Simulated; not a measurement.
# FGeH4In: one molecule under many settings

How do the results and run time of FGeH4In respond when the settings are drawn wide?

The runs use an electronic-structure code, Gaussian basis; the settings change from run to run.

### Step 1. The molecule

The structure was relaxed beforehand with PBE0-D4 in a triple-zeta def2 set. In takes a core potential in def2 sets; no spin-orbit term is included.

7 atoms, charge 0, spin multiplicity 1.

Atoms are counted from 1 here; the program's logs count them from 0.

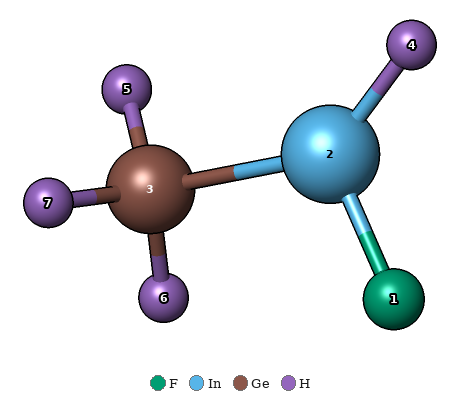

The structure; fluorine teal, indium blue, germanium brown, hydrogen purple; atoms are numbered from 1 in the order of the file.

Coordinates:

| atom | x (Å) | y (Å) | z (Å) |
| --- | --- | --- | --- |
| F1 | -1.21332 | -1.86648 | 1.56453 |
| In2 | -0.51708 | -1.31592 | -0.18957 |
| Ge3 | 0.45869 | 1.07614 | -0.03952 |
| H4 | -0.73875 | -2.58089 | -1.32560 |
| H5 | 0.47369 | 1.75835 | -1.41746 |
| H6 | -0.36930 | 1.92773 | 0.93274 |
| H7 | 1.90607 | 1.00107 | 0.47488 |

### Step 2. BLYP/def2-SVPD

Options: unrestricted orbitals, atoms shaken by 0.15 Å, finite nuclei.

in.yaml reads:

```yaml
crystal:
  periodic: [false, false, false]
  atoms:
    - {symbol: F, position_ang: [-1.390077, -2.075839, 1.668258]}
    - {symbol: In, position_ang: [-0.617508, -1.348408, -0.311516]}
    - {symbol: Ge, position_ang: [0.364858, 1.214892, 0.005576]}
    - {symbol: H, position_ang: [-0.996077, -2.687987, -1.119034]}
    - {symbol: H, position_ang: [0.168654, 1.630929, -1.417523]}
    - {symbol: H, position_ang: [-0.256021, 1.814555, 1.023662]}
    - {symbol: H, position_ang: [1.963467, 0.968614, 0.393438]}
basis:
  gaussian: {orbitals: def2-SVPD, nuclear_model: gaussian}
magnetization: {spin_polarized: true, initial_magnetization: 0}
hamiltonian: {xc: {name: BLYP}}
output: {forces: true}
```

Launch:

```bash
dft run in.yaml --threads 2 --pin off --events-out ev --progress --plain --max-ram 32768MiB --backend cpu
```

The log of the run:

```text
Functional definition: BLYP
  name "BLYP"
  cite "Becke, Phys. Rev. A 38, 3098 (1988) doi:10.1103/PhysRevA.38.3098"
  cite "Lee, Yang & Parr, Phys. Rev. B 37, 785 (1988) doi:10.1103/PhysRevB.37.785"
  parameter beta = 0.0042
  parameter a = 0.04918
  parameter b = 0.132
  parameter c = 0.2533
  parameter d = 0.349
  exchange = b88_x(beta = beta)
  correlation = lyp_c(a = a, b = b, c = c, d = d)
1203 factors; their error is unknown
mean field evaluation 1: about -64458.5334 eV, gradient 3.9e1 eV
mean field evaluation 2: about -64184.9254 eV, gradient 1.5e2 eV
mean field evaluation 4: about -64463.9490 eV, gradient 7.5e0 eV
mean field evaluation 8: about -64464.2102 eV, gradient 1.9e-1 eV
mean field evaluation 16: about -64464.1836 eV, gradient 7.1e-4 eV
mean field -64464.18358592 eV, -2369.0150513895 hartree, gradient 4.2e-5 eV, S^2 0.000000; 0 other end points of the search recorded, 0 dependent functions left out
the calculation of the forces begins
reference -64464.18398149 eV, -2369.0150659264 hartree; 33, 33 occupied and 92, 92 virtual orbitals, 1203 factors
Total energy: -64464.18398149 eV, -2369.0150659264 hartree
Atom 0 at    -1.390077    -2.075839     1.668258 Å, force     0.630123     0.690245    -1.460020 eV/Å
Atom 1 at    -0.617508    -1.348408    -0.311516 Å, force    -0.113512     1.257295     2.885166 eV/Å
Atom 2 at     0.364858     1.214892     0.005576 Å, force     3.723982    -4.204775    -3.007296 eV/Å
Atom 3 at    -0.996077    -2.687987    -1.119034 Å, force    -0.327189    -1.438072    -1.154373 eV/Å
Atom 4 at     0.168654     1.630929    -1.417523 Å, force     0.014957     0.754854    -0.685228 eV/Å
Atom 5 at    -0.256021     1.814555     1.023662 Å, force    -2.608032     2.613831     3.892973 eV/Å
Atom 6 at     1.963467     0.968614     0.393438 Å, force    -1.320330     0.326622    -0.471223 eV/Å
Dipole moment:     0.402170     0.698197    -0.852121 e Å
```

It took 6 s on 2 threads, shared host.

Largest force 6.371 eV/Å, dipole 5.63 D, ⟨S²⟩ 0.000.

### Step 3. B97M-V/def2-mTZVP

Options: finite nuclei.

in.yaml reads:

```yaml
crystal:
  periodic: [false, false, false]
  atoms:
    - {symbol: F, position_ang: [-1.213319, -1.866475, 1.564532]}
    - {symbol: In, position_ang: [-0.517084, -1.315924, -0.189573]}
    - {symbol: Ge, position_ang: [0.458691, 1.076136, -0.039518]}
    - {symbol: H, position_ang: [-0.738747, -2.580888, -1.325605]}
    - {symbol: H, position_ang: [0.473690, 1.758349, -1.417460]}
    - {symbol: H, position_ang: [-0.369303, 1.927727, 0.932743]}
    - {symbol: H, position_ang: [1.906072, 1.001075, 0.474882]}
basis:
  gaussian: {orbitals: def2-mTZVP, nuclear_model: gaussian}
hamiltonian: {xc: {name: B97M-V}}
output: {forces: true}
```

Same command.

The log of the run:

```text
Functional definition: B97M-V
  name "B97M-V"
  cite "Mardirossian & Head-Gordon, J. Chem. Phys. 142, 074111 (2015) doi:10.1063/1.4907719"
  cite "Becke, J. Chem. Phys. 107, 8554 (1997) doi:10.1063/1.475007"
  cite "Vydrov & Van Voorhis, J. Chem. Phys. 133, 244103 (2010) doi:10.1063/1.3521275"
  # Of w^i u^j: cxij and so on, Table III.
  parameter cx00 = 1.000
  parameter cx01 = 1.308
  parameter cx02 = 1.901
  parameter cx10 = 0.416
  parameter cx11 = 3.070
  parameter css00 = 1.000
  parameter css02 = -1.855
  parameter css10 = -5.668
  parameter css32 = -20.497
  parameter css42 = -20.364
  parameter cos00 = 1.000
  parameter cos01 = 1.573
  parameter cos03 = -6.298
  parameter cos10 = 2.535
  parameter cos32 = -6.427
  parameter b = 6.0
  parameter c = 0.01
  gx(w, u) = cx00 + cx01*u + cx02*u^2 + (cx10 + cx11*u)*w
  gss(w, u) = css00 + css02*u^2 + css10*w + (css32*w^3 + css42*w^4)*u^2
  gos(w, u) = cos00 + cos01*u + cos03*u^3 + cos10*w + cos32*w^3*u^2
  exchange = spin_sum(e_x_unif_s*gx(b97_w, b97_u_x))
  correlation = spin_sum(e_c_pw_mod_same_spin*gss(b97_w, b97_u_same))
      + integral(e_c_pw_mod_opposite_spin*gos(b97_w_opposite, b97_u_opposite)) + vv10(b, c)
1026 factors; their error is unknown
mean field evaluation 1: about -64460.1669 eV, gradient 4.8e1 eV
mean field evaluation 2: about -64388.1188 eV, gradient 1.9e2 eV
mean field evaluation 4: about -64464.0844 eV, gradient 8.7e0 eV
mean field evaluation 8: about -64464.2204 eV, gradient 1.3e-1 eV
mean field evaluation 16: about -64464.2204 eV, gradient 1.7e-5 eV
mean field -64464.22038197 eV, -2369.0164036193 hartree, gradient 1.7e-5 eV, S^2 0.000000; 0 other end points of the search recorded, 0 dependent functions left out
the calculation of the forces begins
reference -64464.22046266 eV, -2369.0164065847 hartree; 33, 33 occupied and 70, 70 virtual orbitals, 1026 factors
Total energy: -64464.22046266 eV, -2369.0164065847 hartree
Atom 0 at    -1.213319    -1.866475     1.564532 Å, force    -0.111781    -0.087587     0.288713 eV/Å
Atom 1 at    -0.517084    -1.315924    -0.189573 Å, force     0.065009     0.117977    -0.072366 eV/Å
Atom 2 at     0.458691     1.076136    -0.039518 Å, force     0.014127     0.049466    -0.008148 eV/Å
Atom 3 at    -0.738747    -2.580888    -1.325605 Å, force    -0.036983    -0.230628    -0.219825 eV/Å
Atom 4 at     0.473690     1.758349    -1.417460 Å, force     0.016827     0.063172    -0.048344 eV/Å
Atom 5 at    -0.369303     1.927727     0.932743 Å, force    -0.016188     0.058910     0.036089 eV/Å
Atom 6 at     1.906072     1.001075     0.474882 Å, force     0.068989     0.028691     0.023881 eV/Å
Dipole moment:     0.235861     0.248995    -0.512464 e Å
```

Run time: 7 s. Hardware: 2 threads, shared host.

Largest force 0.322 eV/Å, dipole 2.96 D.

### Step 4. RPA/def2-SVP

This run has atoms shaken by 0.15 Å.

in.yaml reads:

```yaml
crystal:
  periodic: [false, false, false]
  atoms:
    - {symbol: F, position_ang: [-1.281947, -1.971512, 1.462108]}
    - {symbol: In, position_ang: [-0.527137, -1.351065, -0.215418]}
    - {symbol: Ge, position_ang: [0.772657, 1.205008, -0.283449]}
    - {symbol: H, position_ang: [-0.874389, -2.607944, -1.100530]}
    - {symbol: H, position_ang: [0.671620, 1.722353, -1.059757]}
    - {symbol: H, position_ang: [-0.458519, 1.790009, 0.705605]}
    - {symbol: H, position_ang: [1.924584, 0.957419, 0.392271]}
basis:
  gaussian: {orbitals: def2-SVP}
hamiltonian: {xc: {name: PBE}}
correlation: {method: rpa}
```

Launched as before.

The log of the run:

```text
Functional definition: PBE
  name "PBE"
  cite "Perdew, Burke & Ernzerhof, Phys. Rev. Lett. 77, 3865 (1996) doi:10.1103/PhysRevLett.77.3865"
  parent pbe
  parameter kappa = 0.804
  parameter beta = 0.06672455060314922
  exchange = pbe_x(kappa = kappa, mu = beta*pi^2/3)
  correlation = pbe_c(beta = beta)
987 factors; integrals over basis functions are off by at most 1.1e-3 eV
mean field evaluation 1: about -64439.7933 eV, gradient 4.8e1 eV
mean field evaluation 2: about -64439.7869 eV, gradient 4.8e1 eV
mean field evaluation 4: about -64443.0674 eV, gradient 1.8e1 eV
mean field evaluation 8: about -64444.2338 eV, gradient 4.0e-1 eV
mean field evaluation 16: about -64444.2317 eV, gradient 1.4e-4 eV
mean field evaluation 32: about -64297.3110 eV, gradient 1.4e2 eV
mean field -64444.23165690 eV, -2368.2818315221 hartree, gradient 5.7e-6 eV, S^2 0.000000; 1 other end points of the search recorded, 0 dependent functions left out
14 core orbitals not correlated: weight in the atoms' cores, before any rotation towards them, 1.000 or more for the frozen orbitals, at most 0.000 for the correlated occupied ones
reference -64370.88831412 eV, -2365.5865133885 hartree; 19, 19 occupied and 59, 59 virtual orbitals, 987 factors
Total energy: -64393.55500313 eV, -2366.4194988457 hartree
```

Run time: 4.9 s. Hardware: 2 threads, shared host.

### Step 5. RPBE/def2-TZVPD

in.yaml reads:

```yaml
crystal:
  periodic: [false, false, false]
  atoms:
    - {symbol: F, position_ang: [-1.213319, -1.866475, 1.564532]}
    - {symbol: In, position_ang: [-0.517084, -1.315924, -0.189573]}
    - {symbol: Ge, position_ang: [0.458691, 1.076136, -0.039518]}
    - {symbol: H, position_ang: [-0.738747, -2.580888, -1.325605]}
    - {symbol: H, position_ang: [0.473690, 1.758349, -1.417460]}
    - {symbol: H, position_ang: [-0.369303, 1.927727, 0.932743]}
    - {symbol: H, position_ang: [1.906072, 1.001075, 0.474882]}
basis:
  gaussian: {orbitals: def2-TZVPD}
hamiltonian: {xc: {name: RPBE}}
output: {forces: true}
```

The command is unchanged.

The log of the run:

```text
Functional definition: RPBE
  name "RPBE"
  cite "Hammer, Hansen & Nørskov, Phys. Rev. B 59, 7413 (1999) doi:10.1103/PhysRevB.59.7413"
  cite "Perdew, Burke & Ernzerhof, Phys. Rev. Lett. 77, 3865 (1996) doi:10.1103/PhysRevLett.77.3865"
  parameter kappa = 0.804
  parameter beta = 0.06672455060314922
  exchange = rpbe_x(kappa = kappa, mu = beta*pi^2/3)
  correlation = pbe_c(beta = beta)
1205 factors; their error is unknown
mean field evaluation 1: about -64470.3955 eV, gradient 5.4e1 eV
mean field evaluation 2: about -64363.2978 eV, gradient 2.3e2 eV
mean field evaluation 4: about -64474.6812 eV, gradient 1.5e1 eV
mean field evaluation 8: about -64475.0114 eV, gradient 1.1e-1 eV
mean field evaluation 16: about -64474.9994 eV, gradient 2.2e-4 eV
mean field -64474.99936262 eV, -2369.4125238521 hartree, gradient 2.3e-5 eV, S^2 0.000000; 0 other end points of the search recorded, 0 dependent functions left out
the calculation of the forces begins
reference -64474.99942020 eV, -2369.4125259682 hartree; 33, 33 occupied and 153, 153 virtual orbitals, 1205 factors
Total energy: -64474.99942020 eV, -2369.4125259682 hartree
Atom 0 at    -1.213319    -1.866475     1.564532 Å, force    -0.280787    -0.228796     0.701138 eV/Å
Atom 1 at    -0.517084    -1.315924    -0.189573 Å, force     0.198001     0.126554    -0.552340 eV/Å
Atom 2 at     0.458691     1.076136    -0.039518 Å, force     0.004803     0.034399    -0.003244 eV/Å
Atom 3 at    -0.738747    -2.580888    -1.325605 Å, force    -0.038640    -0.198939    -0.167591 eV/Å
Atom 4 at     0.473690     1.758349    -1.417460 Å, force     0.009859     0.118272    -0.210962 eV/Å
Atom 5 at    -0.369303     1.927727     0.932743 Å, force    -0.120253     0.146261     0.151861 eV/Å
Atom 6 at     1.906072     1.001075     0.474882 Å, force     0.227018     0.002249     0.081138 eV/Å
Dipole moment:     0.240563     0.263825    -0.507142 e Å
```

Run time: 7.5 s. Hardware: 2 threads, shared host; peak memory 0.26 GiB.

Largest force 0.789 eV/Å, dipole 2.98 D.

(Continued in part 2 of 2.)
